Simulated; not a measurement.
# LaBRh3: from the listed structure to its properties, part 2 of 2

Aim: for LaBRh3, find the equilibrium cell and see whether it has a gap, which orbitals make up the states near it and how charge is shared.

DFT PBEsol, scalar-relativistic, plane waves, PAW.

## 4. Bands, states and charges

Contents of input.yaml:

```yaml
crystal:
  lattice:
    - [4.2236734929, 0.0, 0.0]
    - [0.0, 4.2236734929, 0.0]
    - [0.0, 0.0, 4.2236734929]
  atoms:
    - { symbol: La, position: [0.0, 0.0, 0.0] }
    - { symbol: B, position: [0.5, 0.5, 0.5] }
    - { symbol: Rh, position: [0.0, 0.5, 0.5] }
    - { symbol: Rh, position: [0.5, 0.0, 0.5] }
    - { symbol: Rh, position: [0.5, 0.5, 0.0] }
basis:
  ecutwfc: 420
kpoints:
  mp_grid: { grid: [8, 8, 8] }
  band_path:
    path:
      - [[0.0, 0.0, 0.0], [0.0, 0.5, 0.0], [0.5, 0.5, 0.0], [0.0, 0.0, 0.0], [0.5, 0.5, 0.5], [0.0, 0.5, 0.0]]
      - [[0.5, 0.5, 0.5], [0.5, 0.5, 0.0]]
    npoints: 14
hamiltonian:
  xc: pbesol
scf:
  occupations: { method: gaussian, width: 0.1 }
  n_extra_bands: 12
output:
  forces: true
  stress: true
  eigenvalues: true
  populations: true
  dos: { projected: true, de: 0.02, nscf_kmesh: { grid: [12, 12, 12] } }
  bader: true
  write_density: true
  write_potential: true
  elf: true
  volumetric_format: npy
```

Started as:

```sh
$ dft run input.yaml --threads 2 --pin off --max-ram 5120MiB --backend cpu --events-out ev --progress --plain --runs-dir out
```

Log (excerpt; [...] marks lines left out):

```text
Warning: RAYON_NUM_THREADS=2 ignored (pool sized by the plan → 2); use --threads N
La: projections on atomic orbitals take those of the free atom [Kr 4d10] 4f0 5s2 5p6 5d1 6s2, of charge +0.00 (hamiltonian.pseudopotentials.projection_atoms); the dataset's partial waves leave at most 1.9e-5 of an orbital's norm unspanned inside its sphere
scf.n_extra_bands = 12 over 33 filled bands (N_el = 65.0): the run solves 45 bands
[...]
Pseudopotentials: kind: paw
Pseudopotential: La, paw, valence charge 11, recommended cutoff 420 eV (normal), La.paw
Pseudopotential: B, paw, valence charge 3, recommended cutoff 420 eV (normal), B.paw
Pseudopotential: Rh, paw, valence charge 17, recommended cutoff 420 eV (normal), Rh.paw
Functional definition: PBEsol
[...]
Crystal: 5 atoms, lattice volume = 75.348 Å³
[...]
  atom   2  B      0.00000000     0.00000000    -0.00000000
  atom   3  Rh     0.00000000     0.00000000    -0.00000000
  atom   4  Rh     0.00000000    -0.00000000    -0.00000000
  atom   5  Rh     0.00000000    -0.00000000    -0.00000000
[...]
--- Stress (GPa, compression-positive) ---
       -0.034268      -0.000000       0.000000
       -0.000000      -0.034268      -0.000000
        0.000000       0.000000      -0.034268
  P = ⅓ Tr σ = -0.0343 GPa (-0.343 kbar)
--- Band table (eV; the first three rows and the last of 35) ---
[...]
--- Löwdin populations: 5 sites ---
  site symbol       q [e]
     0     La     11.0769
     1      B      3.6486
     2     Rh     16.6964
     3     Rh     16.6964
     4     Rh     16.6964
  spilling = 0.002852 (of n_electrons = 65.000000)
--- Bader charges: 5 sites ---
  site symbol  charge [e]  shift [e]
     0     La      1.3788     0.0000
     1      B     -0.0582     0.0104
     2     Rh     -0.4402     0.0035
     3     Rh     -0.4402     0.0035
     4     Rh     -0.4402     0.0035
  estimated error of the sums over rays = 4.1e-4 e
```

It took 47 s on 2 threads of Arm Neoverse N1, shared host; peak memory 0.47 GiB.

By site:

```
atom  Löwdin electrons  Bader charge (e)  Bader volume (Å³)
 La1             11.08             +1.38               17.9
  B2              3.65             -0.06                6.7
 Rh3             16.70             -0.44               16.9
 Rh4             16.70             -0.44               16.9
 Rh5             16.70             -0.44               16.9
```

The Löwdin counts miss 0.19 of the 65 electrons, which the atomic orbitals do not span, so they are no charges.

From bands.tsv, the levels nearest the Fermi level at the path's corners, in eV from the Fermi level:

| point | band 29 | band 30 | band 31 | band 32 | band 33 | band 34 | band 35 | band 36 |
| --- | --- | --- | --- | --- | --- | --- | --- | --- |
| Γ | -0.58 | -0.58 | -0.58 | 0.21 | 0.24 | 0.24 | 0.24 | 3.40 |
| X | -1.12 | -1.12 | -0.96 | -0.78 | 0.24 | 1.74 | 1.74 | 3.31 |
| M | -1.57 | -1.43 | -1.13 | -1.13 | -0.47 | 1.69 | 1.69 | 3.33 |
| Γ | -0.58 | -0.58 | -0.58 | 0.21 | 0.24 | 0.24 | 0.24 | 3.40 |
| R | -1.35 | 0.07 | 0.07 | 0.07 | 2.09 | 2.09 | 2.09 | 2.79 |
| X | -1.12 | -1.12 | -0.96 | -0.78 | 0.24 | 1.74 | 1.74 | 3.31 |
| R | -1.35 | 0.07 | 0.07 | 0.07 | 2.09 | 2.09 | 2.09 | 2.79 |
| M | -1.57 | -1.43 | -1.13 | -1.13 | -0.47 | 1.69 | 1.69 | 3.33 |

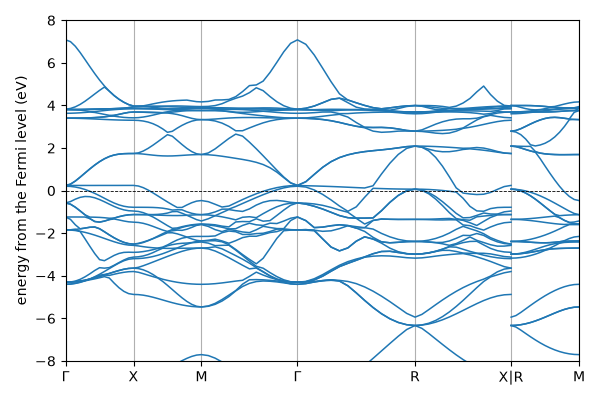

Bands along the path. Deeper bands lie below the window drawn.

Counts of states by energy window (eV from the Fermi level), total and by projection:

| from | to | total | La 5d | La 4f | B 2p | Rh 4d |
| --- | --- | --- | --- | --- | --- | --- |
| -8 | -7 | 0.51 | 0.03 | 0.00 | 0.03 | 0.14 |
| -7 | -6 | 0.16 | 0.01 | 0.00 | 0.05 | 0.08 |
| -6 | -5 | 1.71 | 0.07 | 0.00 | 0.59 | 0.87 |
| -5 | -4 | 4.04 | 0.22 | 0.03 | 0.87 | 2.64 |
| -4 | -3 | 3.95 | 0.47 | 0.02 | 0.19 | 2.86 |
| -3 | -2 | 7.96 | 0.67 | 0.07 | 0.25 | 6.43 |
| -2 | -1 | 9.16 | 0.43 | 0.15 | 0.19 | 7.88 |
| -1 | 0 | 4.10 | 0.26 | 0.04 | 0.21 | 3.22 |
| 0 | 1 | 0.93 | 0.04 | 0.01 | 0.04 | 0.73 |
| 1 | 2 | 2.77 | 0.32 | 0.09 | 0.61 | 1.29 |
| 2 | 3 | 2.60 | 0.86 | 0.17 | 0.36 | 0.82 |

The solved bands begin to run out at 3.8 eV, so nothing above is shown.

A further 33 or so states lie below the table's range.

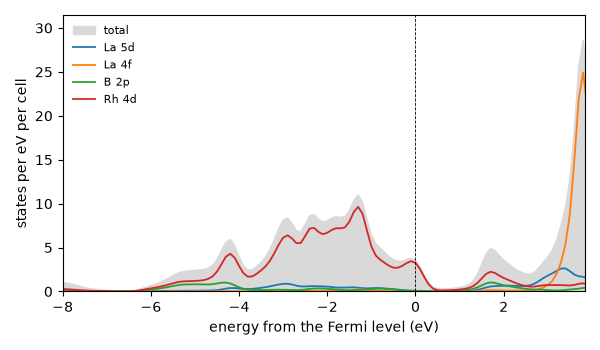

Total and projected density of states, smoothed over about 0.40 eV.

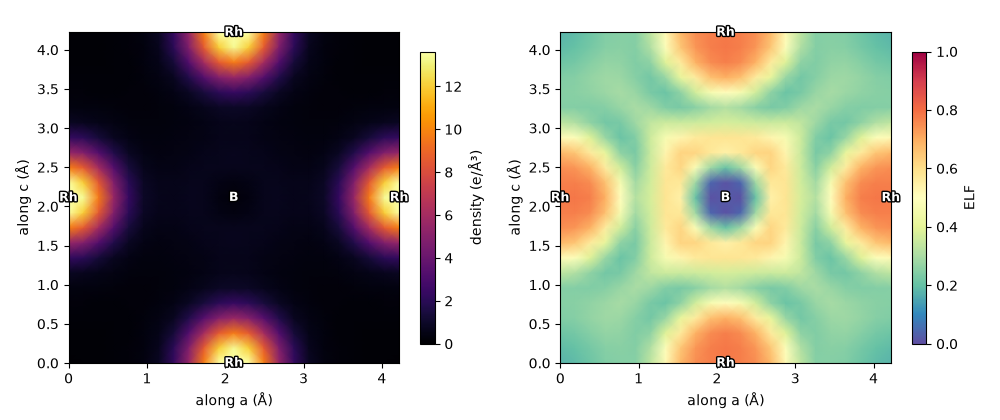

Density (left) and ELF (right) in a lattice plane of the grid's cell (edges 4.22 and 4.22 Å, at 0.500 of the third edge), which holds B and Rh. Only atoms in the plane are labelled; the density scale stops at 13.62 e/Å³. Both are smooth fields of the valence electrons: close to the nuclei they are not physical.

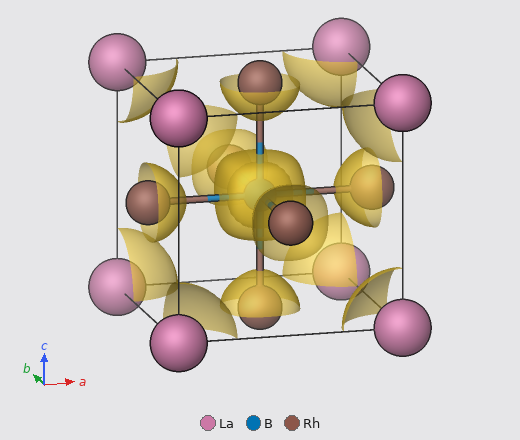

Surface of ELF = 0.57, drawn in one cell.

Outside the cores ELF peaks at 0.63 in the shell around B, 0.8 Å from B.

## 5. Summary of results

The summary covers parts 1 to 2. Changes of volume or cell count from the first structure of part 1.

| quantity | value |
| --- | --- |
| relaxed cell | a = 4.224 Å, b = 4.224 Å, c = 4.224 Å, α = 90.00°, β = 90.00°, γ = 90.00° |
| space group (0.01 Å) | Pm-3m (No. 221) |
| volume | 15.07 Å³/atom |
| gap | none (metal) |
| states at the Fermi level | 4.43 per eV per cell |
| Bader charges | La +1.38, B -0.06, Rh -0.44 e |

**Reading.** The relaxed volume is 1.3 % smaller than at the start. The start is a reported cell, which holds thermal expansion that this zero-temperature run lacks. A measured lattice constant a of LaBRh3 is 4.252 Å (300 K; powder; “Magnetic Behavior in RRhX (R = rare earths; X=B, C) Compounds”, 2009, arxiv:0909.0460); the calculated 4.224 Å misses it by -0.7 %. That is the cell relaxed with PBEsol, without thermal expansion or zero-point motion. Bands cross the Fermi level: a metal at this level of theory. Of the projected weight within 0.25 eV of the Fermi level, the largest part is Rh 4d (92 %). Charge transfer between the atoms is strong (Bader charges up to 1.4 e). These runs have no spin-orbit coupling; with La it would split and shift bands.
